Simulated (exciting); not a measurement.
# The O K absorption edge of Cs₂O, electron and core hole interacting

Cs₂O (space group R3̄m, No. 166), a = 4.256 Å and c = 18.990 Å. The absorbing O atom has six Cs at 2.86 Å as nearest neighbours. The O K edge comes from the Bethe–Salpeter equation on LDA bands in exciting, an all-electron program, with 58 empty bands on 3 × 3 × 3 k-points and a Lorentzian half width of 0.45 eV. The legend names which part of the interaction between the excited electron and the core hole is kept.

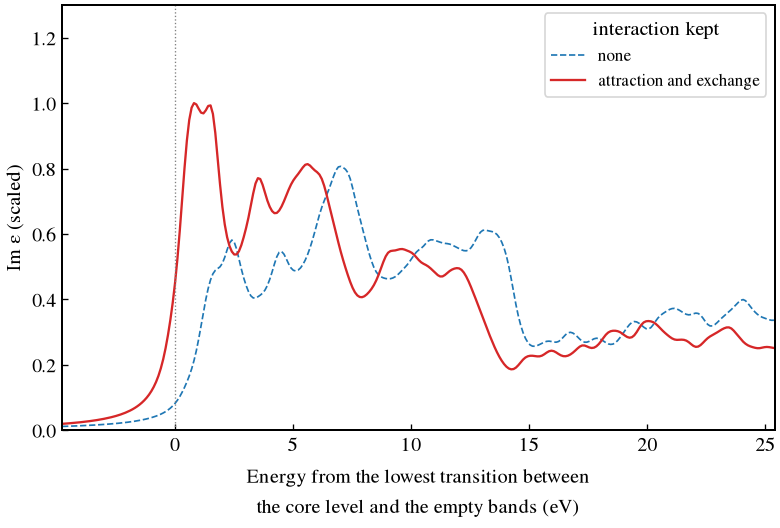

In the range drawn the curve without any interaction is highest at 7.0 eV, the one with the full interaction at 0.9 and 1.5 eV. Of the absorption drawn, the part below 3 eV rises from 11 to 23 %: the attraction between the electron and the hole moves weight down. The first bright line lies 0.1 eV below the plot's zero, too little on such a mesh to tell whether the core hole binds the electron. On 27 k-points such energies aren't converged. Small wiggles at higher energy come partly from the coarse mesh. Absolute edge energies aren't given, since Kohn–Sham levels miss them by far.

Values given without a source come from calculations.

Wall times in the study that this comes from, which may hold more runs than are used here (exciting, LDA, LAPW, Cs2O, 3 atoms, k-mesh 3×3×3), on shared hosts:

| run | empty bands | hardware | runs | wall time |
| --- | --- | --- | --- | --- |
| SCF | – | 2 MPI ranks of Arm Neoverse V1 | 2 | 32 to 36 s each |
| core-level BSE | 58 | 2 MPI ranks of Arm Neoverse V1 | 1 | 39 min |
| independent-particle core spectrum, from stored matrix elements | 58 | 2 threads of Arm Neoverse V1 | 1 | 3 s |

Each time is that of one step. Some steps read the files of earlier runs, which need not all be listed here.
